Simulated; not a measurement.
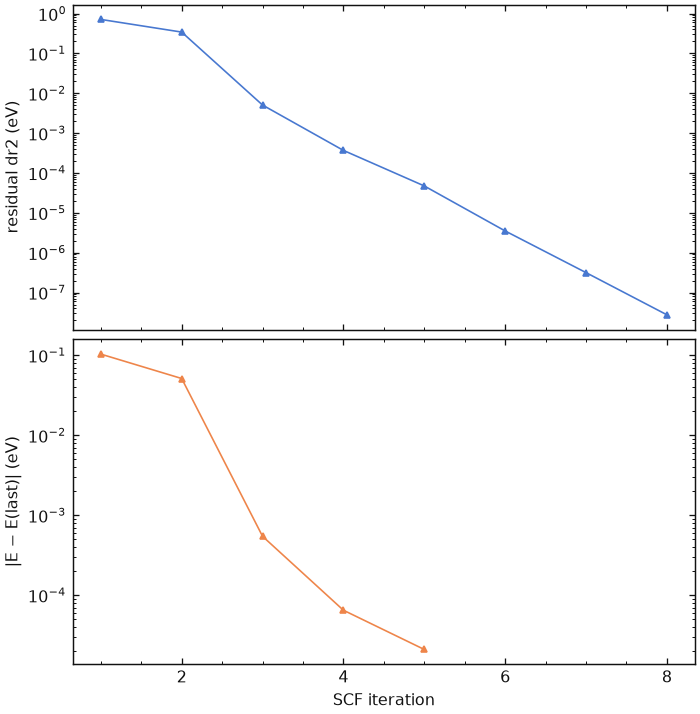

The plot shows the SCF iterations of a calculation: density residual dr2, distance of the Harris–Foulkes energy from its last value. Energy differences below 3 × 10⁻⁶ eV aren't drawn. The starting density is a sum of atomic densities corrected by a trained network.

Tl2SiI2 (5 atoms in the cell), run with an electronic-structure code.

```
crystal:
  lattice:
    - [-1.71023603, 1.71023603, 7.72566045]
    - [1.71023603, -1.71023603, 7.72566045]
    - [1.71023603, 1.71023603, -7.72566045]
  atoms:
    - { symbol: Tl, position: [0.75, 0.25, 0.5] }
    - { symbol: Tl, position: [0.25, 0.75, 0.5] }
    - { symbol: Si, position: [0.0, 0.0, 0.0] }
    - { symbol: I, position: [0.4072898494, 0.4072898494, 0.0] }
    - { symbol: I, position: [0.5927101506, 0.5927101506, 0.0] }
basis:
  ecutwfc: 420
kpoints:
  mp_grid: { grid: [12, 12, 12] }
hamiltonian:
  xc: pbe
scf:
  occupations: { method: gaussian, width: 0.1 }
  max_iter: 100
output:
  forces: true
  eigenvalues: true
  stress: true
```

Launched with:
```bash
dft run input.yaml --threads 1 --pin off --max-ram 2560MiB --backend cpu --events-out ev --progress --plain --runs-dir out
```

How did this run end?

Answer. The run converged; it took 8 iterations. The residual falls at every step.

What is the residual at the start and at the end?

Answer. It starts near 0.7 and ends near 3 × 10⁻⁸ eV.

Is anything amiss with this input?

Answer. The input holds a fault (a lattice far too small). The SCF closed all the same, which doesn't make the results meaningful for the real system.

The run behind this (5 atoms in its input) took 36 s of wall time on one thread of Arm Neoverse V1, with a peak memory of 0.63 GiB. The host was shared, so the time is rough. The program was a development build.
